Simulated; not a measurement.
# Structure of NiO

NiO, trigonal, space group R3̄m (No. 166); a = 2.956 Å and c = 7.189 Å. This is the relaxed structure, by PBE with D3(BJ) dispersion.

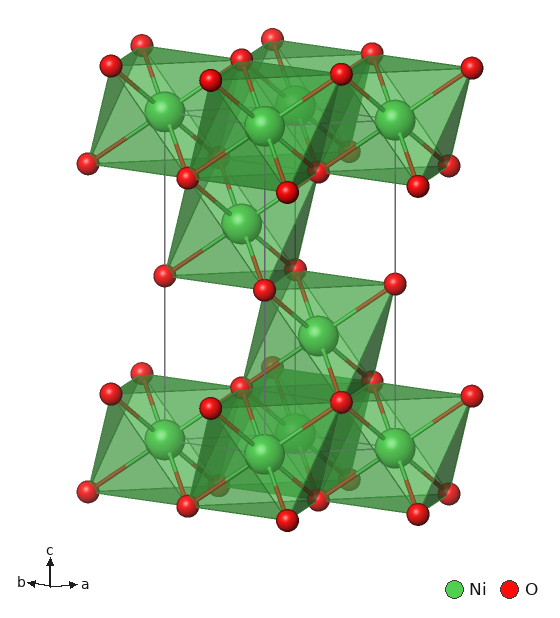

The Ni atoms sit inside the shaded polyhedra. The frame is the conventional cell. Atoms beyond the cell are drawn where they complete the neighbours of those inside.

Each Ni has six O neighbours, 2.09 Å away, at the corners of a regular octahedron. The NiO₆ octahedra share edges and corners with one another. Each O is bound to six Ni. The bonds link all atoms into one three-dimensional net.

With 3 formula units in a cell of 54.4 Å³ the density is 6.84 g/cm³.

The run (cell relaxation, PBE+D3(BJ), spin-polarised, NiO, 4 atoms, k-mesh 12×12×12, cutoff 420 eV) took 39 s on 4 threads of Arm Neoverse V1, shared host.
